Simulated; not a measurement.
# EuMn2Ge2: parallel and opposed starts

A self-consistent run ends on one state, which hangs on the start. Several orders of EuMn2Ge2 are therefore started and their energies compared.

Program: an electronic-structure code. Level of theory: LDA with U = 6 eV on Eu f; plane-wave spin-polarised DFT, collinear, default PAW files, self-consistent single point. Results are calculated unless marked as measured.

## (1) The starting structure

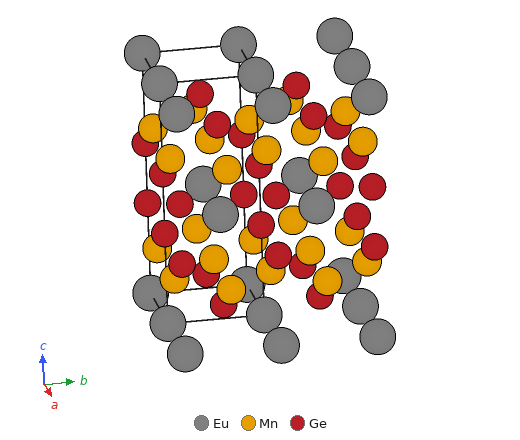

The starting structure, seen slightly off an axis (europium grey, manganese orange, germanium red). 2×2×1 cells are drawn. This picture shows the conventional cell, with its axes. Some periodic images of atoms are drawn too.

## (2) Run 1 (ferro +++)

The density is converged from the given moments; the state reached depends on that start.

All moments start parallel, the simplest order.

The input, input.yaml:

```yaml
crystal:
  lattice:
    - [-1.959664, 1.959664, 5.076672]
    - [1.959664, -1.959664, 5.076672]
    - [1.959664, 1.959664, -5.076672]
  atoms:
    - { symbol: Eu, position: [0.0, 0.0, 0.0], spin: 7.0 }
    - { symbol: Mn, position: [0.75, 0.25, 0.5], spin: 3.5 }
    - { symbol: Mn, position: [0.25, 0.75, 0.5], spin: 3.5 }
    - { symbol: Ge, position: [0.37502, 0.37502, 0.0] }
    - { symbol: Ge, position: [0.62498, 0.62498, 0.0] }
magnetization:
  spin_polarized: true
kpoints:
  mp_grid: { grid: [16, 16, 16] }
hamiltonian:
  xc: lda
  hubbard:
    sites: [{ species: Eu, l: f, u_eff: 6.0 }]
    projectors: ortho-atomic
scf:
  occupations: { method: fermi_dirac, width: 0.05 }
  lower_state_search: "off"
checkpoint:
  write: ground.run
  compress: false
  write_wavefunctions: false
  write_every: 100000
```

Run with:

```
$ dft run input.yaml --threads 4 --pin off --max-ram 8192MiB --backend cpu --events-out ev --progress --plain --runs-dir out
```

Numbers of over 12 decimals in the logs are rounded to 6 here.

The program printed:

```text
basis.fft_grid_basis auto: the FFT boxes are laid along the combinations [[1, 0, 1], [0, 1, 1], [0, 0, 1]] of the cell's own vectors, 3.919, 3.919 and 5.784 Å long. The dense box has 27×27×40 points. Along the cell's own vectors, as sized, it would have 40×40×40, 2.19 times as many. Of the 16 symmetry operations that the crystal satisfies within crystal.symmetry.tolerance (time reversal apart; of a slab, those that k [...]
Engine: dft, aarch64-unknown-linux-gnu
Pseudopotentials: kind: paw
Pseudopotential: Eu, paw, valence charge 17, recommended cutoff 420 eV (normal), Eu.paw
Pseudopotential: Mn, paw, valence charge 15, recommended cutoff 420 eV (normal), Mn.paw
Pseudopotential: Ge, paw, valence charge 14, recommended cutoff 420 eV (normal), Ge.paw
Functional definition: SPW92
  exchange = slater_x
  correlation = pw_c
Crystal: 5 atoms, lattice volume = 77.983 Å³
Basis set: ecut = 420 eV, 1549 PW (Γ), FFT grids on a1+a3, a2+a3, a3
Bands: 54, of which v1, the nominal top of the filled ones, is band 38 counted from 1 (37 counted from 0)
Symmetry: 16 space group operations
Space group: I4/mmm (ITA 139), of the structure as read, at distance tolerance 4.3e-5 Å
Magnetic group: BNS 139.531 (UNI 1191), of the structure as read, at distance tolerance 4.3e-5 Å
k-points: 349 of 4096
Non-local potential: Eu, projectors of the file, l = 0: 3, l = 1: 2, l = 2: 2, l = 3: 3
Non-local potential: Mn, projectors of the file, l = 0: 3, l = 1: 2, l = 2: 3, l = 3: 1
Non-local potential: Ge, projectors of the file, l = 0: 2, l = 1: 2, l = 2: 3, l = 3: 1
PAW form: soft (Blöchl's): semilocal exchange-correlation on the pseudo side does not see the compensation charge
PAW frozen core: Eu, regenerated for the run's functional, and the local potential with it (the file was generated under x = pbe(κ = 0.804, μ = 0.219515), c = pbe(β = 0.066725))
PAW frozen core: Mn, regenerated for the run's functional, and the local potential with it (the file was generated under x = pbe(κ = 0.804, μ = 0.219515), c = pbe(β = 0.066725))
PAW frozen core: Ge, regenerated for the run's functional, and the local potential with it (the file was generated under x = pbe(κ = 0.804, μ = 0.219515), c = pbe(β = 0.066725))
PAW one-centre angular grid: Eu, 590 points (default); XC on 64 Gauss nodes
PAW one-centre angular grid: Mn, 590 points (default); XC on 64 Gauss nodes
PAW one-centre angular grid: Ge, 590 points (default); XC on 64 Gauss nodes
Initial density: superposition of atomic densities (chi_scale 0.1, normalization cell)
Starting moments: Σ|m| = 14 μB on 3 of 5 sites
Initial wavefunctions: pseudopotential atomic-orbital guess
Functional: x = slater, c = lda
SCF iter   1: F=—  HF=-24678.291239 eV  |F-HF|=—  |Δ(HF+E_count)|=         —  Δρ=2.34e-1 (↑2.34e-1 ↓1.87e-1)  dr2=3.22e0  dr2_m=3.14e1  M=11.702 μB ∫|m|=12.115 μB  β_m=0.30  ethr=3.10e-3  ⟨swp⟩=5.8  Hψ=135687  notcnv=0  defer=38
preconditioner: auto → Kerker (q_TF=auto, 2.711 Å⁻¹)  [metal: Δε(μ)=0.002 eV  Ē_g=16.562 eV  σ=0.050 eV  W_gap=0.01  n_scr=32 (ndim 8)  ℏωp=31.7 eV  f_vac=0.000  D(μ)=3.45/eV (n_scr^D=32)]
spin=Collinear: Kerker preconditioning applied to the charge; magnetization (m = ρ↑ − ρ↓) channel mixes plain (no charge-response kernel on spin).
SCF iter   2: F=—  HF=-24679.428781 eV  |F-HF|=—  |Δ(HF+E_count)|=    1.14e0  Δρ=1.59e-1 (↑1.59e-1 ↓1.34e-1)  dr2=1.54e0  dr2_m=1.51e1  M=11.364 μB ∫|m|=11.790 μB  β_m=0.30  ethr=3.10e-3  ⟨swp⟩=2.8  Hψ=67148  notcnv=0  defer=3017
SCF iter   3: F=—  HF=-24679.948440 eV  |F-HF|=—  |Δ(HF+E_count)|=   5.20e-1  Δρ=9.99e-2 (↑9.13e-2 ↓9.99e-2)  dr2=5.13e-1  dr2_m=6.50e0  M=11.101 μB ∫|m|=11.523 μB  β_m=0.30  ethr=2.05e-3  ⟨swp⟩=3.4  Hψ=82899  notcnv=0  defer=3629
SCF iter   4: F=—  HF=-24680.487856 eV  |F-HF|=—  |Δ(HF+E_count)|=   5.39e-1  Δρ=9.59e-2 (↑9.59e-2 ↓6.71e-2)  dr2=6.28e-1  dr2_m=4.73e0  M=11.214 μB ∫|m|=11.630 μB  β_m=0.30  ethr=6.85e-4  ⟨swp⟩=4.1  Hψ=89374  notcnv=0  defer=3239
SCF iter   5: F=—  HF=-24680.521262 eV  |F-HF|=—  |Δ(HF+E_count)|=   3.34e-2  Δρ=6.17e-2 (↑6.17e-2 ↓4.97e-2)  dr2=1.31e-1  dr2_m=2.21e0  M=11.056 μB ∫|m|=11.472 μB  β_m=0.30  ethr=6.85e-4  ⟨swp⟩=3.2  Hψ=74857  notcnv=0  defer=3554
SCF iter   6: F=—  HF=-24680.566469 eV  |F-HF|=—  |Δ(HF+E_count)|=   4.52e-2  Δρ=3.80e-2 (↑3.44e-2 ↓3.80e-2)  dr2=1.72e-2  dr2_m=9.35e-1  M=10.874 μB ∫|m|=11.287 μB  β_m=0.30  ethr=1.74e-4  ⟨swp⟩=3.7  Hψ=73049  notcnv=0  defer=3644
SCF iter   7: F=—  HF=-24680.620970 eV  |F-HF|=—  |Δ(HF+E_count)|=   5.45e-2  Δρ=2.78e-2 (↑2.70e-2 ↓2.78e-2)  dr2=2.44e-3  dr2_m=5.36e-1  M=10.800 μB ∫|m|=11.205 μB  β_m=0.30  ethr=2.29e-5  ⟨swp⟩=2.6  Hψ=79215  notcnv=0  defer=3646
SCF iter   8: F=—  HF=-24680.652340 eV  |F-HF|=—  |Δ(HF+E_count)|=   3.14e-2  Δρ=2.13e-2 (↑2.13e-2 ↓2.09e-2)  dr2=1.00e-3  dr2_m=3.18e-1  M=10.729 μB ∫|m|=11.130 μB  β_m=0.30  ethr=3.26e-6  ⟨swp⟩=2.1  Hψ=62057  notcnv=0  defer=3645
SCF iter   9: F=—  HF=-24680.672697 eV  |F-HF|=—  |Δ(HF+E_count)|=   2.04e-2  Δρ=1.60e-2 (↑1.56e-2 ↓1.60e-2)  dr2=7.86e-4  dr2_m=1.78e-1  M=10.672 μB ∫|m|=11.066 μB  β_m=0.30  ethr=1.34e-6  ⟨swp⟩=2.3  Hψ=67530  notcnv=0  defer=3643
SCF iter  10: F=—  HF=-24680.684893 eV  |F-HF|=—  |Δ(HF+E_count)|=   1.22e-2  Δρ=1.32e-2 (↑1.32e-2 ↓1.25e-2)  dr2=1.34e-3  dr2_m=1.18e-1  M=10.624 μB ∫|m|=11.014 μB  β_m=0.30  ethr=1.05e-6  ⟨swp⟩=2.2  Hψ=63618  notcnv=0  defer=3638
[...]
spin-set hold released at iteration 10 (site moments contracting): the magnetisation degrees of freedom join the quasi-Newton model from the next iteration; the mixer history was flushed
SCF iter  11: F=—  HF=-24680.692909 eV  |F-HF|=—  |Δ(HF+E_count)|=   8.02e-3  Δρ=1.01e-2 (↑1.01e-2 ↓9.91e-3)  dr2=7.62e-4  dr2_m=7.16e-2  M=10.578 μB ∫|m|=10.963 μB  β_m=0.65  ethr=1.05e-6  ⟨swp⟩=2.1  Hψ=60007  notcnv=0  defer=3638
SCF iter  12: F=—  HF=-24680.709135 eV  |F-HF|=—  |Δ(HF+E_count)|=   1.62e-2  Δρ=2.99e-3 (↑2.99e-3 ↓2.21e-3)  dr2=1.55e-3  dr2_m=4.48e-3  M=10.429 μB ∫|m|=10.788 μB  β_m=0.78  ethr=1.02e-6  ⟨swp⟩=2.8  Hψ=78070  notcnv=0  defer=3635
SCF iter  13: F=—  HF=-24680.712902 eV  |F-HF|=—  |Δ(HF+E_count)|=   3.77e-3  Δρ=4.09e-3 (↑4.09e-3 ↓2.18e-3)  dr2=1.76e-2  dr2_m=4.02e-3  M=10.352 μB ∫|m|=10.698 μB  β_m=0.64  ethr=1.02e-6  ⟨swp⟩=3.0  Hψ=81829  notcnv=0  defer=3655  recentre
SCF iter  14: F=—  HF=-24680.710329 eV  |F-HF|=—  |Δ(HF+E_count)|=   2.57e-3  Δρ=1.17e-3 (↑1.17e-3 ↓5.07e-4)  dr2=1.78e-3  dr2_m=1.12e-4  M=10.363 μB ∫|m|=10.703 μB  β_m=0.49  ethr=1.02e-6  ⟨swp⟩=2.8  Hψ=73039  notcnv=0  defer=3653
SCF iter  15: F=—  HF=-24680.710128 eV  |F-HF|=—  |Δ(HF+E_count)|=   2.01e-4  Δρ=1.58e-4 (↑1.58e-4 ↓1.55e-4)  dr2=3.63e-5  dr2_m=1.04e-5  M=10.357 μB ∫|m|=10.696 μB  β_m=0.46  ethr=1.02e-6  ⟨swp⟩=2.0  Hψ=60722  notcnv=0  defer=3650
SCF iter  16: F=—  HF=-24680.710139 eV  |F-HF|=—  |Δ(HF+E_count)|=   1.04e-5  Δρ=7.67e-5 (↑7.67e-5 ↓6.03e-5)  dr2=5.28e-6  dr2_m=2.40e-6  M=10.356 μB ∫|m|=10.694 μB  β_m=0.73  ethr=4.85e-8  ⟨swp⟩=2.3  Hψ=46095  notcnv=0  defer=3651
SCF iter  17: F=—  HF=-24680.710142 eV  |F-HF|=—  |Δ(HF+E_count)|=   3.75e-6  Δρ=2.91e-5 (↑2.39e-5 ↓2.91e-5)  dr2=2.31e-6  dr2_m=2.42e-8  M=10.356 μB ∫|m|=10.694 μB  β_m=0.76  ethr=7.04e-9  ⟨swp⟩=2.2  Hψ=58303  notcnv=0  defer=3651
iter 18 met the thresholds in force, and the SCF goes on: an eigenvalue changes by 1.07 meV, over its tolerance of 0.50 meV (output.eigenvalues, Limitations)
SCF iter  18: F=-24680.710142 eV  HF=-24680.710142 eV  |F-HF|=7.88e-8  |Δ(HF+E_count)|=   3.46e-7  Δρ=5.52e-6 (↑5.52e-6 ↓4.90e-6)  dr2=5.06e-8  dr2_m=8.47e-9  M=10.356 μB ∫|m|=10.694 μB  β_m=0.69  ethr=1.33e-10  ⟨swp⟩=10.2  Hψ=172373  notcnv=0
SCF iter  19: F=-24680.710142 eV  HF=-24680.710142 eV  |F-HF|=1.45e-8  |Δ(HF+E_count)|=   1.49e-8  Δρ=3.68e-6 (↑3.68e-6 ↓2.37e-6)  dr2=2.98e-8  dr2_m=2.47e-9  M=10.356 μB ∫|m|=10.694 μB  ethr=6.75e-11  ⟨swp⟩=1.6  Hψ=98704  notcnv=0
SCF 1 converged in 19 iterations: F = -24680.710142 eV  dr2 = 2.98e-8
  greatest PAW one-centre occupation: 1.001 electrons in one spin orbital (limit 2), on the Mn atom at site 2 (counted from 0), in its partial waves of l = 1
SCF converged after 19 iterations
an eigenvalue changed by more than its tolerance at an iteration that met the thresholds in force, so the SCF went on 1 time: the last check found none over its tolerance
Magnetization: 10.3561 μB (42.6780 up, 32.3220 down)
Absolute magnetization: 10.6933 μB (∫|ρ↑−ρ↓|, with the PAW one-centre terms)
Spin contamination: 0.0889 ħ² per cell (⟨S²⟩ above its minimum at these occupations)
Per-site moments (μB) at R_I (Å): [(6.785800, 1.257336), (1.644586, 0.963131), (1.644586, 0.963131), (-0.055852, 0.963131), (-0.055852, 0.963131)]
Free energy (F): -24680.710142 eV
Harris-Foulkes:  -24680.710142 eV  (|F-HF|=1.45e-8)
Internal energy: -24680.683194 eV  (E = F + TS)
E sigma→0 (E₀):  -24680.696668 eV
Entropy (-TS):   -0.026948 eV (-5.390 meV/atom)
Fermi energy:    15.480322 eV
--- Per-component energies (eV) ---
  E_band       = -462.458234
  E_kinetic    = 1209.173691
  E_local      = -9609.738588  (includes V_loc(G=0)·N_el)
  E_nonlocal   = 1815.884752
  E_hartree    = 4119.953719
  E_xc         = -562.318677
  E_vxc        = -636.840376  (∫ρ·V_xc dr)
  E_hubbard    = 0.415587  (on-site DFT+U / exact-exchange correction)
  E_vhub       = -19.845285  (the Hubbard potential's part of the band-sum identity)
  E_paw        = -12557.531991  (= ΣΔE_a)
  E_vpaw       = -1461.000448  (= ΣTr[D̂ρ^β])
  E_aug_tail   = 0.000590  (compensation charges beyond the density's cutoff)
  E_ewald      = -9102.241724
  E_core_change = 5.719447  (= ΣΔE_core)
  E_smearing   = -0.026948  (= −TS)
  E_closure    = -0.000000  (closes the sum)
  Σ components = -24680.710142   (vs F -24680.710142, Δ=0.00e0)
Occupation matrices written to <dir>
```

Wall time 1.8 min (4 threads of Arm Neoverse V1, shared host); peak memory 2.3 GiB.

Site moment by atom:

| atom | site moment (μB) |
| --- | --- |
| Eu1 | 6.79 |
| Mn2 | 1.64 |
| Mn3 | 1.64 |
| Ge4 | -0.06 |
| Ge5 | -0.06 |

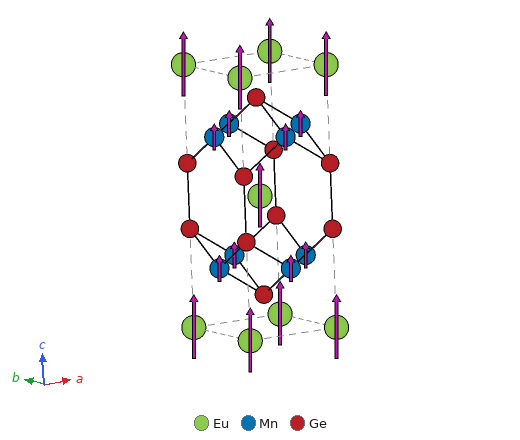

Site moment as arrows, the longest 6.79 μB. Up and down stand for the sign. Arrows give size and sign along the axis of quantisation, drawn up and down the page. Each arrow also spans its atom, so small moments look longer than they are. Some periodic images of atoms are drawn too.

The run ends ferromagnetic, with moments up to 6.79 μB.

## (3) Start 2: ferri ++−

Now an order with opposed moments, at the same cutoff and smearing.

input.yaml: that of step 2 with these lines changed.

```diff
@@ -8,3 +8,3 @@
     - { symbol: Mn, position: [0.75, 0.25, 0.5], spin: 3.5 }
-    - { symbol: Mn, position: [0.25, 0.75, 0.5], spin: 3.5 }
+    - { symbol: Mn, position: [0.25, 0.75, 0.5], spin: -3.5 }
     - { symbol: Ge, position: [0.37502, 0.37502, 0.0] }
@@ -28 +28,6 @@
   write_every: 100000
+output:
+  write_density: true
+  write_potential: true
+  elf: true
+  volumetric_format: npy
```

The program printed:

```text
[...]
Crystal: 5 atoms, lattice volume = 77.983 Å³
Basis set: ecut = 420 eV, 1549 PW (Γ)
Bands: 54, of which v1, the nominal top of the filled ones, is band 38 counted from 1 (37 counted from 0)
Symmetry: 8 space group operations
[...]
k-points: 349 of 4096 (time reversal used)
[...]
Starting moments: Σ|m| = 14 μB on 3 of 5 sites
[...]
SCF iter   1: F=—  HF=-24678.745273 eV  |F-HF|=—  |Δ(HF+E_count)|=         —  Δρ=2.31e-1 (↑2.31e-1 ↓1.82e-1)  dr2=3.05e0  dr2_m=3.01e1  M=7.161 μB ∫|m|=12.669 μB  β_m=0.30  ethr=3.10e-3  ⟨swp⟩=5.7  Hψ=134236  notcnv=0  defer=157
[...]
SCF iter  28: F=-24680.697298 eV  HF=-24680.697298 eV  |F-HF|=1.72e-9  |Δ(HF+E_count)|=   8.14e-8  Δρ=1.53e-6 (↑1.53e-6 ↓3.22e-7)  dr2=1.99e-9  dr2_m=4.02e-10  M=6.795 μB ∫|m|=11.508 μB  ethr=6.96e-11  ⟨swp⟩=1.6  Hψ=103593  notcnv=0
SCF 1 converged in 28 iterations: F = -24680.697298 eV  dr2 = 1.99e-9
[...]
SCF converged after 28 iterations
[...]
Magnetization: 6.7946 μB (40.8973 up, 34.1027 down)
Absolute magnetization: 11.5123 μB (∫|ρ↑−ρ↓|, with the PAW one-centre terms)
[...]
Per-site moments (μB) at R_I (Å): [(6.822226, 1.257336), (1.839229, 0.963131), (-2.094622, 0.963131), (-0.00519004, 0.963131), (-0.00519004, 0.963131)]
Free energy (F): -24680.697298 eV
[...]
Internal energy: -24680.662813 eV  (E = F + TS)
E sigma→0 (E₀):  -24680.680056 eV
Entropy (-TS):   -0.034485 eV (-6.897 meV/atom)
Fermi energy:    15.654445 eV
[...]
--- Band table (eV; the first three rows and the last of 698) ---
  k-point 0 ↑: bands = [... 34 lower, 14.2785, 14.3102, 14.5027, 14.5027, 14.7423, 15.6844, 15.7355, 15.7355, ... 12 higher]
  k-point 1 ↑: bands = [... 34 lower, 14.2830, 14.4162, 14.4607, 14.5848, 14.7606, 15.5257, 15.6557, 15.8718, ... 12 higher]
  k-point 2 ↑: bands = [... 34 lower, 14.2827, 14.3826, 14.4024, 14.7820, 14.8272, 15.3320, 15.5367, 16.0067, ... 12 higher]
  k-point 348 ↓: bands = [... 34 lower, 16.2257, 16.3265, 16.8945, 17.8535, 19.3213, 20.1709, 20.1709, 20.7242, ... 12 higher]
Occupation matrices written to <dir>
```

It took 5.5 min on 4 threads; peak memory 2.5 GiB; 21 min of CPU time.

Site moment by atom:

| atom | site moment (μB) |
| --- | --- |
| Eu1 | 6.82 |
| Mn2 | 1.84 |
| Mn3 | -2.09 |
| Ge4 | -0.01 |
| Ge5 | -0.01 |

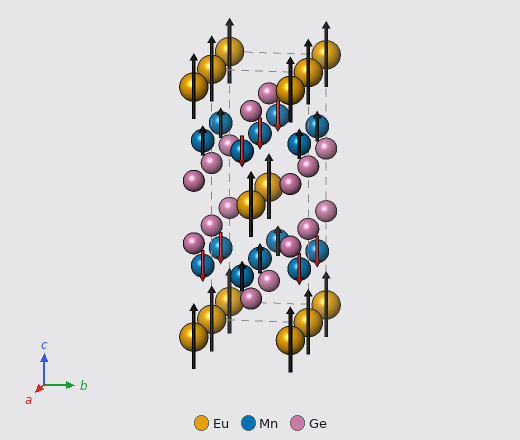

Site moment as arrows, the longest 6.82 μB. Up and down stand for the sign. Arrows give size and sign along the axis of quantisation, drawn up and down the page. Each arrow also spans its atom, so small moments look longer than they are. The two directions have two colours. 2×1×1 conventional cells are drawn. Some periodic images of atoms are drawn too.

The run ends ferrimagnetic, with moments up to 6.82 μB, 2.57 meV an atom above the first run in free energy.

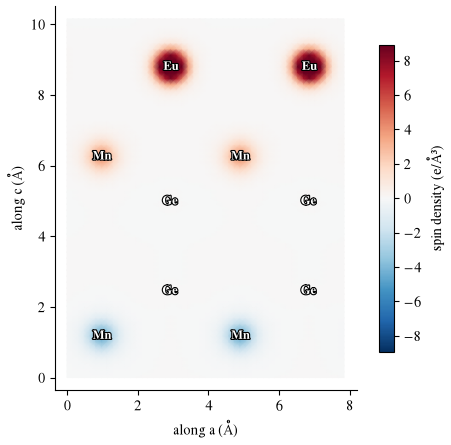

Spin density in the ac plane of the conventional cell at fractional y = 0.000, with atoms of Eu and Mn and Ge within 0.2 Å of it. The map starts off the cell's origin, so that atoms lie inside it.

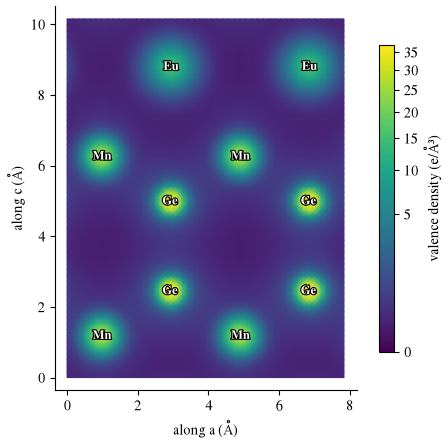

Valence density in the ac plane of the conventional cell at fractional y = 0.000, with atoms of Eu and Mn and Ge within 0.2 Å of it. It is the smooth field of the valence electrons, not physical close to the nuclei. The map starts off the cell's origin, so that atoms lie inside it. The colour scale is stretched toward low values.

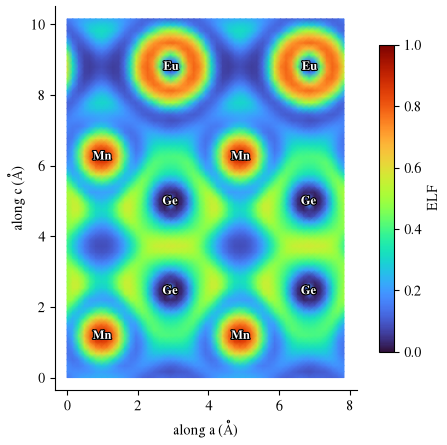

ELF in the ac plane of the conventional cell at fractional y = 0.000, with atoms of Eu and Mn and Ge within 0.2 Å of it. It is the smooth field of the valence electrons, not physical close to the nuclei. The map starts off the cell's origin, so that atoms lie inside it.

## (4) Order 3, typed as antiferro q=(0,1/2,0) +−+−−+

Wavevectors q are in fractions of the reciprocal vectors of the first cell as typed.

The cell is doubled to 10 atoms to hold this order.

input.yaml, the sections that differ from step 3:

```yaml
crystal:
  lattice:
    - [-1.959664, 1.959664, 5.076672]
    - [3.919328, -3.919328, 10.153344]
    - [1.959664, 1.959664, -5.076672]
  atoms:
    - { symbol: Eu, position: [0.0, 0.0, 0.0], spin: 7.0 }
    - { symbol: Eu, position: [0.0, 0.5, 0.0], spin: -7.0 }
    - { symbol: Mn, position: [0.75, 0.125, 0.5], spin: 3.5 }
    - { symbol: Mn, position: [0.75, 0.625, 0.5], spin: -3.5 }
    - { symbol: Mn, position: [0.25, 0.375, 0.5], spin: -3.5 }
    - { symbol: Mn, position: [0.25, 0.875, 0.5], spin: 3.5 }
    - { symbol: Ge, position: [0.37502, 0.18751, 0.0] }
    - { symbol: Ge, position: [0.37502, 0.68751, 0.0] }
    - { symbol: Ge, position: [0.62498, 0.31249, 0.0] }
    - { symbol: Ge, position: [0.62498, 0.81249, 0.0] }
kpoints:
  mp_grid: { grid: [16, 8, 16] }
# magnetization, hamiltonian, scf, checkpoint: as in step 3
# output: removed
```

The program printed:

```text
basis.fft_grid_basis auto: the FFT boxes are laid along the combinations [[1, 0, 1], [0, 1, 2], [0, 0, 1]] of the cell's own vectors, 3.919, 7.839 and 5.784 Å long. The dense box has 27×54×40 points. Along the cell's own vectors, as sized, it would have 40×80×40, 2.19 times as many. Of the 4 symmetry operations that the crystal satisfies within crystal.symmetry.tolerance (time reversal apart; of a slab, those that ke [...]
Engine: dft, aarch64-unknown-linux-gnu
Pseudopotentials: kind: paw
[...]
with nothing else changed it takes a maximum of at least 8.73 GiB, with nothing to spare, and 9.60 GiB leaves up to a tenth: --max-ram 9.60GiB where that set the maximum, else more of the term that did, and with no share typed, where 9.60 GiB is over 0.88 of the host's memory or its container's limit, a share of 0.88 or more that holds the maximum too (--max-ram-frac F), where one does; The budget is ten elevenths of [...]
```

Wall time 16 s (4 threads); peak memory 3.2 GiB.

The input was rejected at the start.

The program's message: “Error: memory limit exceeded: the `cold-start seed` phase needs 8.72 GiB against the run's memory maximum of 8.00 GiB; largest carriers: wavefunctions 5.39 GiB, hubbard atomic tables 2.77 GiB, unmodel …”

The program's reason: memory limit exceeded: the `cold-start seed` phase needs 8.72 GiB against the run's memory maximum of 8.00 GiB.

(Part 1 of 2 ends here.)

[Logs and program files are shortened in this print: banners, set-up blocks, solver, clock and traceback lines can be left out without a mark of their own.]

[Logs are printed without paths, hosts, clocks, repeated set-up lines and the standing remarks that a program may print on its own settings, such as how far it seeks lower states.]

[Hosts, paths, dates, database ids (printed as entryN), source tags and the programs' standing remarks are cut or masked in the printed files.]

[Where a cell is said to come from a database of computed structures, the database is the Materials Project.]
